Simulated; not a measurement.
# MgF2 (P4_2/mnm): Au_Mg, q = 0

How does the lattice of MgF2 (P4_2/mnm) respond to Au_Mg at charge 0, and which states lie at the filling edge? The model is a cell of 72 host atoms with 1 Mg taken out and 1 Au put in.

Calculated with an electronic-structure code; plane-wave PAW DFT, PBEsol; relaxation and single points of a defect supercell.

**1. The starting structure**

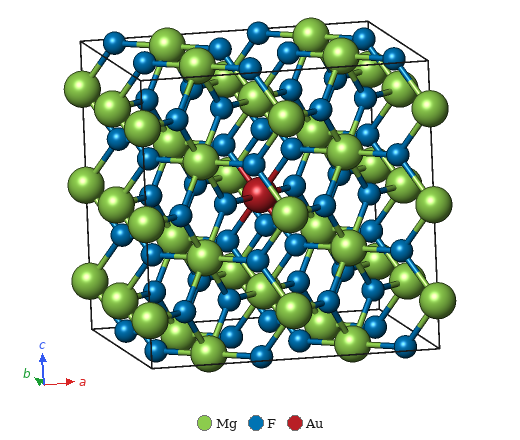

The cell as given, slightly off an axis (magnesium green, fluorine blue, gold red). Some periodic images of atoms are drawn too.

The cell holds 72 atoms: 23 Mg, 48 F and 1 Au. Cell: a = 9.279 Å, b = 9.279 Å, c = 9.191 Å, α = 90.0°, β = 90.0°, γ = 90.0°. It derives from MgF2 (space group P4_2/mnm). Nearest the centre at fractional (0.500, 0.500, 0.667): Au68 at 0.00 Å, F15 at 1.99 Å, F71 at 1.99 Å, F28 at 2.00 Å, F54 at 2.00 Å, F34 at 2.00 Å, F48 at 2.00 Å, Mg62 at 3.06 Å.

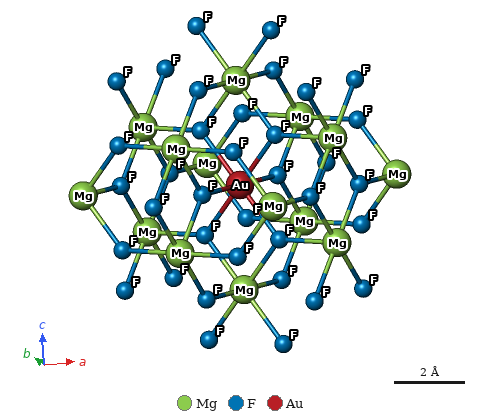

The atoms within 5 Å of the centre.

Structure file:

```xyz
72
Lattice="9.2787 0.0000 0.0000 0.0000 9.2787 0.0000 0.0000 0.0000 9.1909" Properties=species:S:1:pos:R:3 pbc="T T T"
Mg    2.3197    2.3197    1.5318
Mg    0.0000    0.0000    0.0000
F     3.2315    3.2315    0.0000
F     3.7276    0.9118    1.5318
F     1.4079    1.4079    0.0000
F     0.9118    3.7276    1.5318
Mg    2.3197    2.3197    4.5955
Mg    0.0000    0.0000    3.0636
F     3.2315    3.2315    3.0636
F     3.7276    0.9118    4.5955
F     1.4079    1.4079    3.0636
F     0.9118    3.7276    4.5955
Mg    2.3197    2.3197    7.6591
Mg    0.0000    0.0000    6.1273
F     3.2315    3.2315    6.1273
F     3.7276    0.9118    7.6591
F     1.4079    1.4079    6.1273
F     0.9118    3.7276    7.6591
Mg    2.3197    6.9591    1.5318
Mg    0.0000    4.6394    0.0000
F     3.2315    7.8709    0.0000
F     3.7276    5.5512    1.5318
F     1.4079    6.0472    0.0000
F     0.9118    8.3669    1.5318
Mg    2.3197    6.9591    4.5955
Mg    0.0000    4.6394    3.0636
F     3.2315    7.8709    3.0636
F     3.7276    5.5512    4.5955
F     1.4079    6.0472    3.0636
F     0.9118    8.3669    4.5955
Mg    2.3197    6.9591    7.6591
Mg    0.0000    4.6394    6.1273
F     3.2315    7.8709    6.1273
F     3.7276    5.5512    7.6591
F     1.4079    6.0472    6.1273
F     0.9118    8.3669    7.6591
Mg    6.9591    2.3197    1.5318
Mg    4.6394    0.0000    0.0000
F     7.8709    3.2315    0.0000
F     8.3669    0.9118    1.5318
F     6.0472    1.4079    0.0000
F     5.5512    3.7276    1.5318
Mg    6.9591    2.3197    4.5955
Mg    4.6394    0.0000    3.0636
F     7.8709    3.2315    3.0636
F     8.3669    0.9118    4.5955
F     6.0472    1.4079    3.0636
F     5.5512    3.7276    4.5955
Mg    6.9591    2.3197    7.6591
Mg    4.6394    0.0000    6.1273
F     7.8709    3.2315    6.1273
F     8.3669    0.9118    7.6591
F     6.0472    1.4079    6.1273
F     5.5512    3.7276    7.6591
Mg    6.9591    6.9591    1.5318
Mg    4.6394    4.6394    0.0000
F     7.8709    7.8709    0.0000
F     8.3669    5.5512    1.5318
F     6.0472    6.0472    0.0000
F     5.5512    8.3669    1.5318
Mg    6.9591    6.9591    4.5955
Mg    4.6394    4.6394    3.0636
F     7.8709    7.8709    3.0636
F     8.3669    5.5512    4.5955
F     6.0472    6.0472    3.0636
F     5.5512    8.3669    4.5955
Mg    6.9591    6.9591    7.6591
Au    4.6394    4.6394    6.1273
F     7.8709    7.8709    6.1273
F     8.3669    5.5512    7.6591
F     6.0472    6.0472    6.1273
F     5.5512    8.3669    7.6591
```

Known beforehand: the electronic dielectric constant, (2.03, 2.03, 2.06), and the static one, (5.73, 5.73, 4.84), from a response run on this crystal (DFPT, PBEsol) at that run's own cell.

The cell's shortest repeat is 9.2 Å.

Spin is on, and the cell's moment is fixed at 1 μB.

**2. Geometry, PBEsol**

Each atom starts 0.05 Å or so off its site in a random direction: a symmetric start keeps its symmetry, and would miss off-centre moves and Jahn–Teller distortions. Forces are taken at one point at (¼, ¼, ¼). The electron count is odd, so at least one spin is unpaired; this run locks the moment at 1 μB.

q0_M1.relax/input.yaml reads:

```yaml
crystal:
  lattice:
    - [4.63936861, 0.0, 0.0]
    - [0.0, 4.63936861, 0.0]
    - [0.0, 0.0, 3.06364118]
  atoms:
    - { symbol: Mg, position: [0.5, 0.5, 0.5] }
    - { symbol: Mg, position: [0.0, 0.0, 0.0] }
    - { symbol: F, position: [0.69653738, 0.69653738, 0.0] }
    - { symbol: F, position: [0.80346262, 0.19653738, 0.5] }
    - { symbol: F, position: [0.30346262, 0.30346262, 0.0] }
    - { symbol: F, position: [0.19653738, 0.80346262, 0.5] }
  supercell: [2, 2, 3]
  defects: [{ substitution: { at: 67, symbol: Au } }]
basis:
  ecutwfc: 420
  xc_grid: 2
hamiltonian:
  xc: pbesol
  pseudopotentials: { kind: paw, paw: { folder: soft_1 }, xc_functional: pbe }
kpoints:
  mp_grid: { grid: [1, 1, 1], shift: [0.25, 0.25, 0.25] }
magnetization:
  spin_polarized: true
  initial_magnetization: 1
  spin_locking: { lock_magnetization: hard }
scf:
  occupations: { method: fixed }
  max_iter: 60
output:
  forces: true
  charged_corrections: { epsilon: [2.03, 2.03, 2.06], static_epsilon: [5.73, 5.73, 4.84] }
relax:
  f_tol: 0.02
  max_steps: 80
  random_displacement: { amplitude: 0.05, seed: 6371 }
checkpoint:
  write: "../q0_M1.relax.run"
  compress: false
  write_wavefunctions: true
  write_every: 100000
```

Launch:

```sh
$ dft run input.yaml --threads 4 --pin off --max-ram 15073MiB --backend cpu --events-out ev --progress --plain --runs-dir out
```

Numbers of over 12 decimals in the logs are rounded to 6 here.

Log:

```text
[... repeated set-up lines and file paths are left out, and long positions are rounded to six places ...]
Engine: dft, aarch64-unknown-linux-gnu
Pseudopotentials: kind: paw
Pseudopotential: Mg, paw, valence charge 10, recommended cutoff 420 eV (normal), soft_1/Mg.paw
Pseudopotential: F, paw, valence charge 7, recommended cutoff 420 eV (normal), soft_1/F.paw
Pseudopotential: Au, paw, valence charge 19, recommended cutoff 420 eV (normal), soft_1/Au.paw
Functional definition: PBEsol
  exchange = pbesol_x
  correlation = pbesol_c
Crystal: 72 atoms, lattice volume = 791.292 Å³
Basis set: ecut = 420 eV, 15483 PW (Γ), exchange–correlation on 128×128×128 points (8 copies of the dense FFT grid, shifted against one another)
Bands: 365, of which v1, the nominal top of the filled ones, is band 293 counted from 1 (292 counted from 0)
Symmetry: 1 space group operations
k-points: 1
Non-local potential: Mg, projectors of the file, l = 0: 3, l = 1: 2, l = 2: 1
Non-local potential: F, projectors of the file, l = 0: 2, l = 1: 2, l = 2: 1
Non-local potential: Au, projectors of the file, l = 0: 3, l = 1: 2, l = 2: 2, l = 3: 1
PAW form: soft (Blöchl's): semilocal exchange-correlation on the pseudo side does not see the compensation charge
PAW frozen core: Mg, regenerated for the run's functional, and the local potential with it (the file was generated under x = pbe(κ = 0.804, μ = 0.219515), c = pbe(β = 0.066725))
PAW frozen core: F, regenerated for the run's functional, and the local potential with it (the file was generated under x = pbe(κ = 0.804, μ = 0.219515), c = pbe(β = 0.066725))
PAW frozen core: Au, regenerated for the run's functional, and the local potential with it (the file was generated under x = pbe(κ = 0.804, μ = 0.219515), c = pbe(β = 0.066725))
PAW one-centre angular grid: Mg, 110 points (default); XC on 64 Gauss nodes
PAW one-centre angular grid: F, 110 points (default); XC on 64 Gauss nodes
PAW one-centre angular grid: Au, 590 points (default); XC on 64 Gauss nodes
Initial density: superposition of atomic densities (chi_scale 0.1, normalization cell, long waves kept (reshape's long-wave potential 0.10 eV rms))
Starting moments: Σ|m| = 1 μB on 72 of 72 sites
Initial wavefunctions: pseudopotential atomic-orbital guess
Functional: x = pbesol(κ = 0.804, μ = 0.123457), c = pbesol(β = 0.046)
SCF iter   1: F=—  HF=-95539.681716 eV  |F-HF|=—  |Δ(HF+E_count)|=         —  Δρ=5.94e-2 (↑5.81e-2 ↓5.94e-2)  dr2=7.28e1  dr2_m=4.65e-1  M=1.000 μB ∫|m|=1.081 μB  β_m=0.30  ethr=3.10e-3  ⟨swp⟩=5.0  Hψ=2172  notcnv=0  defer=138
preconditioner: auto → Resta (q_TF=auto, 2.594 Å⁻¹)  ε∞=3.1  [insulator: Δε(μ)=0.103 eV  Ē_g=18.171 eV  n_scr=250 (ndim 8)  ℏωp=26.2 eV  f_vac=0.006  ε∞_Penn≈3.1]
spin=Collinear: Resta preconditioning applied to the charge; magnetization (m = ρ↑ − ρ↓) channel mixes plain (no charge-response kernel on spin).
SCF iter   2: F=—  HF=-95522.862716 eV  |F-HF|=—  |Δ(HF+E_count)|=    1.68e1  Δρ=3.67e-2 (↑3.38e-2 ↓3.67e-2)  dr2=2.88e1  dr2_m=4.73e-1  M=1.000 μB ∫|m|=1.069 μB  β_m=0.48  ethr=3.10e-3  ⟨swp⟩=2.0  Hψ=1328  notcnv=0  defer=136
SCF iter   3: F=—  HF=-95515.952017 eV  |F-HF|=—  |Δ(HF+E_count)|=    6.91e0  Δρ=2.49e-2 (↑1.23e-2 ↓2.49e-2)  dr2=6.93e0  dr2_m=7.01e-1  M=1.000 μB ∫|m|=1.065 μB  β_m=0.50  ethr=3.10e-3  ⟨swp⟩=2.5  Hψ=1351  notcnv=0  defer=140
SCF iter   4: F=—  HF=-95514.578945 eV  |F-HF|=—  |Δ(HF+E_count)|=    1.37e0  Δρ=1.35e-2 (↑5.37e-3 ↓1.35e-2)  dr2=1.43e0  dr2_m=3.11e-1  M=1.000 μB ∫|m|=1.063 μB  β_m=0.67  ethr=1.19e-3  ⟨swp⟩=2.0  Hψ=1205  notcnv=0  defer=139
SCF iter   5: F=—  HF=-95514.433873 eV  |F-HF|=—  |Δ(HF+E_count)|=   1.45e-1  Δρ=1.66e-2 (↑2.58e-3 ↓1.66e-2)  dr2=8.51e-1  dr2_m=4.90e-1  M=1.000 μB ∫|m|=1.050 μB  β_m=0.56  ethr=2.44e-4  ⟨swp⟩=2.5  Hψ=1280  notcnv=0  defer=140
SCF iter   6: F=—  HF=-95514.377359 eV  |F-HF|=—  |Δ(HF+E_count)|=   5.65e-2  Δρ=1.31e-2 (↑1.18e-3 ↓1.31e-2)  dr2=5.82e-1  dr2_m=2.98e-1  M=1.000 μB ∫|m|=1.061 μB  β_m=0.49  ethr=1.46e-4  ⟨swp⟩=2.0  Hψ=1133  notcnv=0  defer=141
SCF iter   7: F=—  HF=-95514.355092 eV  |F-HF|=—  |Δ(HF+E_count)|=   2.23e-2  Δρ=1.10e-2 (↑1.05e-3 ↓1.10e-2)  dr2=4.10e-1  dr2_m=2.12e-1  M=1.000 μB ∫|m|=1.062 μB  β_m=0.42  ethr=9.95e-5  ⟨swp⟩=2.0  Hψ=962  notcnv=0  defer=140
SCF iter   8: F=—  HF=-95514.375306 eV  |F-HF|=—  |Δ(HF+E_count)|=   2.02e-2  Δρ=1.07e-2 (↑5.06e-4 ↓1.07e-2)  dr2=3.72e-1  dr2_m=2.07e-1  M=1.000 μB ∫|m|=1.060 μB  β_m=0.59  ethr=7.00e-5  ⟨swp⟩=2.0  Hψ=867  notcnv=0  defer=141
SCF iter   9: F=—  HF=-95514.354290 eV  |F-HF|=—  |Δ(HF+E_count)|=   2.10e-2  Δρ=9.67e-3 (↑3.49e-4 ↓9.67e-3)  dr2=2.97e-1  dr2_m=1.69e-1  M=1.000 μB ∫|m|=1.048 μB  β_m=0.72  ethr=6.36e-5  ⟨swp⟩=2.0  Hψ=867  notcnv=0  defer=138
SCF iter  10: F=—  HF=-95514.366028 eV  |F-HF|=—  |Δ(HF+E_count)|=   1.17e-2  Δρ=9.87e-3 (↑2.41e-4 ↓9.87e-3)  dr2=3.03e-1  dr2_m=1.78e-1  M=1.000 μB ∫|m|=1.052 μB  β_m=0.60  ethr=5.07e-5  ⟨swp⟩=2.0  Hψ=598  notcnv=0  defer=137
SCF iter  11: F=—  HF=-95514.364989 eV  |F-HF|=—  |Δ(HF+E_count)|=   1.04e-3  Δρ=1.00e-2 (↑1.28e-4 ↓1.00e-2)  dr2=3.11e-1  dr2_m=1.83e-1  M=1.000 μB ∫|m|=1.051 μB  β_m=0.80  ethr=5.07e-5  ⟨swp⟩=1.0  Hψ=594  notcnv=0  defer=136
SCF iter  12: F=—  HF=-95514.359197 eV  |F-HF|=—  |Δ(HF+E_count)|=   5.79e-3  Δρ=1.02e-2 (↑5.45e-5 ↓1.02e-2)  dr2=3.26e-1  dr2_m=1.88e-1  M=1.000 μB ∫|m|=1.060 μB  β_m=0.60  ethr=5.07e-5  ⟨swp⟩=1.0  Hψ=594  notcnv=0  defer=136
SCF iter  13: F=—  HF=-95514.358588 eV  |F-HF|=—  |Δ(HF+E_count)|=   6.09e-4  Δρ=9.74e-3 (↑3.17e-5 ↓9.74e-3)  dr2=3.00e-1  dr2_m=1.72e-1  M=1.000 μB ∫|m|=1.054 μB  β_m=0.38  ethr=5.07e-5  ⟨swp⟩=1.0  Hψ=782  notcnv=0  defer=136
SCF iter  14: F=—  HF=-95514.355930 eV  |F-HF|=—  |Δ(HF+E_count)|=   2.66e-3  Δρ=1.05e-2 (↑1.53e-5 ↓1.05e-2)  dr2=3.48e-1  dr2_m=2.00e-1  M=1.000 μB ∫|m|=1.050 μB  β_m=0.69  ethr=5.07e-5  ⟨swp⟩=1.0  Hψ=594  notcnv=0  defer=136
SCF iter  15: F=-95514.336428 eV  HF=-95514.356449 eV  |F-HF|=2.00e-2  |Δ(HF+E_count)|=   5.20e-4  Δρ=3.45e-3 (↑1.89e-5 ↓3.45e-3)  dr2=3.76e-2  dr2_m=2.16e-2  M=1.000 μB ∫|m|=1.041 μB  β_m=0.47  ethr=5.07e-5  ⟨swp⟩=1.0  Hψ=594  notcnv=0  defer=136
SCF iter  16: F=-95514.339475 eV  HF=-95514.356969 eV  |F-HF|=1.75e-2  |Δ(HF+E_count)|=   5.20e-4  Δρ=3.21e-3 (↑1.54e-5 ↓3.21e-3)  dr2=3.27e-2  dr2_m=1.87e-2  M=1.000 μB ∫|m|=1.042 μB  β_m=0.74  ethr=6.44e-6  ⟨swp⟩=1.0  Hψ=594  notcnv=0  defer=136
[...]
at 1 of the mixer's solves, the last at iteration 14, it left a direction of its history that read negative out of its fit and stepped the other way along it
SCF 1 converged in 30 iterations: F = -95514.356939 eV  dr2 = 2.12e-8
  greatest PAW one-centre occupation: 1.000 electrons in one spin orbital (limit 2), on the Au atom at site 67 (counted from 0), in its partial waves of l = 0
relax step   1: F+E_penalty+E_count = -95514.35693932 eV  Δ(F+E_penalty+E_count) = +0.000e0 eV  max|allowed force component| = 4.437e0 eV/Å  Δτ_max = 0.0000 Å  (30 SCF iters, dr2 threshold 1.00e-5 eV, accepted)
[... the SCF cycles and remarks between the steps are left out from here to the last step ...]
relax step   2: F+E_penalty+E_count = -95517.17456611 eV  Δ(F+E_penalty+E_count) = -2.818e0 eV  max|allowed force component| = 1.258e0 eV/Å  Δτ_max = 0.1682 Å  (37 SCF iters, dr2 threshold 1.00e-4 eV, accepted)
relax step   3: F+E_penalty+E_count = -95517.92769666 eV  Δ(F+E_penalty+E_count) = -7.531e-1 eV  max|allowed force component| = 4.733e-1 eV/Å  Δτ_max = 0.2000 Å  (7 SCF iters, dr2 threshold 9.89e-5 eV, accepted)
relax step   4: F+E_penalty+E_count = -95517.97810033 eV  Δ(F+E_penalty+E_count) = -5.040e-2 eV  max|allowed force component| = 3.559e-1 eV/Å  Δτ_max = 0.0926 Å  (6 SCF iters, dr2 threshold 1.80e-5 eV, accepted)
relax step   5: F+E_penalty+E_count = -95518.04806853 eV  Δ(F+E_penalty+E_count) = -6.997e-2 eV  max|allowed force component| = 1.012e-1 eV/Å  Δτ_max = 0.1241 Å  (8 SCF iters, dr2 threshold 1.79e-5 eV, accepted)
relax step   6: F+E_penalty+E_count = -95518.05264474 eV  Δ(F+E_penalty+E_count) = -4.576e-3 eV  max|allowed force component| = 2.521e-2 eV/Å  Δτ_max = 0.0173 Å  (6 SCF iters, dr2 threshold 8.28e-7 eV, accepted)
SCF iter   1: F=—  HF=-95518.051023 eV  |F-HF|=—  |Δ(HF+E_count)|=         —  Δρ=1.70e-4 (↑1.44e-4 ↓1.70e-4)  dr2=2.84e-4  dr2_m=1.18e-5  M=1.000 μB ∫|m|=1.078 μB  β_m=0.30  ethr=8.97e-7  ⟨swp⟩=4.0  Hψ=1399  notcnv=0  defer=141
SCF iter   2: F=—  HF=-95518.050990 eV  |F-HF|=—  |Δ(HF+E_count)|=   3.36e-5  Δρ=1.20e-4 (↑1.02e-4 ↓1.20e-4)  dr2=1.43e-4  dr2_m=5.94e-6  M=1.000 μB ∫|m|=1.078 μB  β_m=0.65  ethr=4.86e-8  ⟨swp⟩=1.0  Hψ=782  notcnv=0  defer=134
SCF iter   3: F=—  HF=-95518.050963 eV  |F-HF|=—  |Δ(HF+E_count)|=   2.68e-5  Δρ=1.87e-5 (↑1.50e-5 ↓1.87e-5)  dr2=4.92e-6  dr2_m=1.61e-7  M=1.000 μB ∫|m|=1.078 μB  β_m=0.59  ethr=2.44e-8  ⟨swp⟩=2.0  Hψ=1141  notcnv=0  defer=134
SCF iter   4: F=—  HF=-95518.052900 eV  |F-HF|=—  |Δ(HF+E_count)|=   1.94e-3  Δρ=4.90e-6 (↑4.77e-6 ↓4.90e-6)  dr2=3.72e-7  dr2_m=3.10e-9  M=1.000 μB ∫|m|=1.078 μB  β_m=0.70  ethr=8.41e-10  ⟨swp⟩=2.0  Hψ=993  notcnv=0  defer=134
iter 5 did not close the SCF: its close was put off for a magnetic moment that had not settled (scf_convergence_deferred on its scf_iter line)
SCF iter   5: F=-95518.052900 eV  HF=-95518.052900 eV  |F-HF|=4.67e-8  |Δ(HF+E_count)|=   1.63e-7  Δρ=2.74e-6 (↑1.94e-6 ↓2.74e-6)  dr2=9.58e-8  dr2_m=4.06e-9  M=1.000 μB ∫|m|=1.078 μB  β_m=0.67  ethr=1.71e-11  ⟨swp⟩=4.0  Hψ=2244  notcnv=0
SCF iter   6: F=-95518.052900 eV  HF=-95518.052900 eV  |F-HF|=3.49e-9  |Δ(HF+E_count)|=   2.47e-9  Δρ=6.75e-7 (↑6.36e-7 ↓6.75e-7)  dr2=1.04e-8  dr2_m=1.19e-10  M=1.000 μB ∫|m|=1.078 μB  ethr=1.64e-11  ⟨swp⟩=2.0  Hψ=1866  notcnv=0
SCF 7 converged in 6 iterations: F = -95518.052900 eV  dr2 = 1.04e-8
relax step   7: F+E_penalty+E_count = -95518.05290039 eV  Δ(F+E_penalty+E_count) = -2.557e-4 eV  max|allowed force component| = 5.955e-3 eV/Å  Δτ_max = 0.0028 Å  (6 SCF iters, accepted)
NSCF: frozen V_eff on 1 k-points
the band table was solved once a step of the walk had ended and its energy, with any forces and stress, was formed, with the checks that follow a solve (3015 applications of the Hamiltonian). They found nothing against the state; [...]
SCF converged after 6 iterations
Stability checked in part: among states of this total moment the steps that led to this state did not find it unstable. No probe was made; neither looks for a lower state of another moment (fixed_total_moment; see scf.lower_state_search)
Magnetization: 1.0000 μB (293.0000 up, 292.0000 down)
Absolute magnetization: 1.0747 μB (∫|ρ↑−ρ↓|, with the PAW one-centre terms)
Spin contamination: 0.0016 ħ² per cell (⟨S²⟩ above its minimum at these occupations)
Per-site moments (μB) at R_I (Å): [(-2.4193963804226644e-6, 0.819716), (1.8447966156071904e-7, 0.815271), (-5.95747214375317e-6, 0.820358), [... 69 left out ...]
Free energy (F): -95518.052900 eV
Harris-Foulkes:  -95518.052900 eV  (|F-HF|=3.49e-9)
Internal energy: -95518.052900 eV  (E = F + TS)
E sigma→0 (E₀):  -95518.052900 eV
Fermi energy:    4.863820 (↑ 4.681265, ↓ 4.863820) eV
--- Per-component energies (eV) ---
  E_band       = -9863.894681
  E_kinetic    = 11756.986326
  E_local      = -66978.051105  (includes V_loc(G=0)·N_el)
  E_nonlocal   = 8799.585994
  E_hartree    = 23605.289313
  E_xc         = -4492.767736
  E_vxc        = -5787.449667  (∫ρ·V_xc dr)
  E_paw        = -25775.009344  (= ΣΔE_a)
  E_vpaw       = -4865.576690  (= ΣTr[D̂ρ^β])
  E_aug_tail   = 0.030879  (compensation charges beyond the density's cutoff)
  E_ewald      = -42437.817835
  E_core_change = 3.700608  (= ΣΔE_core)
  E_smearing   = -0.000000  (= −TS)
  E_closure    = -0.000000  (closes the sum)
  Σ components = -95518.052900   (vs F -95518.052900, Δ=0.00e0)
--- Forces (eV/Å), atoms counted from 1 ---
  atom   1  Mg    -0.00004912    -0.00006309     0.00012581
  atom   2  Mg    -0.00028297     0.00041837     0.00031018
  [... 12 atoms left out ...]
  atom  15  F     -0.00367180    -0.00370512    -0.00003859
  [... 12 atoms left out ...]
  atom  28  F      0.00116502    -0.00109019     0.00018900
  [... 5 atoms left out ...]
  atom  34  F     -0.00152852     0.00149485     0.00085714
  atom  35  F      0.00034681    -0.00068880     0.00051796
  [... 12 atoms left out ...]
  atom  48  F      0.00147658    -0.00141194    -0.00032599
  [... 5 atoms left out ...]
  atom  54  F     -0.00202745     0.00148242    -0.00018218
  [... 1 atom left out ...]
  atom  56  Mg     0.00151164    -0.00150774    -0.00595559
  [... 5 atoms left out ...]
  atom  62  Mg    -0.00160381     0.00165260     0.00582725
  [... 5 atoms left out ...]
  atom  68  Au    -0.00004335    -0.00098658     0.00004293
  [... 2 atoms left out ...]
  atom  71  F      0.00376833     0.00394318     0.00005515
  [... 1 atom left out ...]
  max |Σ_I F_I| component: 2.88e-5 eV/Å
--- Band table (eV) ---
  k-point 0 ↑: bands = ["-99.5933", "-68.0280", "-68.0279", "-68.0271", [... 357 left out ...] "18.1254", "18.2020", "18.2455", "18.2759"]
  k-point 0 ↓: bands = ["-99.2004", "-68.0277", "-68.0276", "-68.0268", [... 357 left out ...] "18.1291", "18.2049", "18.2496", "18.2821"]
--- Relaxed structure (7 steps of the walk, 7 accepted, 0 SCFs on fresh bases) ---
  F+E_penalty+E_count = -95518.05290039 eV   max|allowed force component| = 5.955e-3 eV/Å
  atoms:
    - { symbol: Mg, position: [0.250655, 0.250971, 0.166802] }
    - { symbol: Mg, position: [-0.000258, 0.000813, 0.001597] }
    [... 12 atoms left out ...]
    - { symbol: F, position: [0.340825, 0.341166, 0.666808] }
    [... 12 atoms left out ...]
    - { symbol: F, position: [0.387839, 0.612698, 0.462078] }
    [... 5 atoms left out ...]
    - { symbol: F, position: [0.397408, 0.603162, 0.851693] }
    - { symbol: F, position: [0.152807, 0.652299, 0.665912] }
    [... 12 atoms left out ...]
    - { symbol: F, position: [0.602826, 0.397721, 0.481926] }
    [... 5 atoms left out ...]
    - { symbol: F, position: [0.612413, 0.388184, 0.871526] }
    [... 1 atom left out ...]
    - { symbol: Mg, position: [0.502347, 0.498213, 0.006437] }
    [... 5 atoms left out ...]
    - { symbol: Mg, position: [0.497898, 0.502657, 0.327173] }
    [... 5 atoms left out ...]
    - { symbol: Au, position: [0.500111, 0.500455, 0.666806] }
    [... 2 atoms left out ...]
    - { symbol: F, position: [0.659417, 0.659713, 0.666810] }
    [... 1 atom left out ...]
```

Wall time 4.7 min (4 threads of Arm Neoverse V1, shared host); peak memory 3.2 GiB; 18 min of CPU time.

(Continued in part 2 of 2.)

[Logs are printed without paths, hosts, clocks, repeated set-up lines and the standing remarks that a program may print on its own settings, such as how far it seeks lower states.]

[Hosts, paths, dates, database ids (printed as entryN), source tags and the programs' standing remarks are cut or masked in the printed files.]

[A defect's name tells the site on which it was built; relaxed atoms can leave that site.]

[For some hosts the program warned that the k-mesh of the response run may be too coarse for force constants and the static dielectric constant; such warnings are not shown here.]
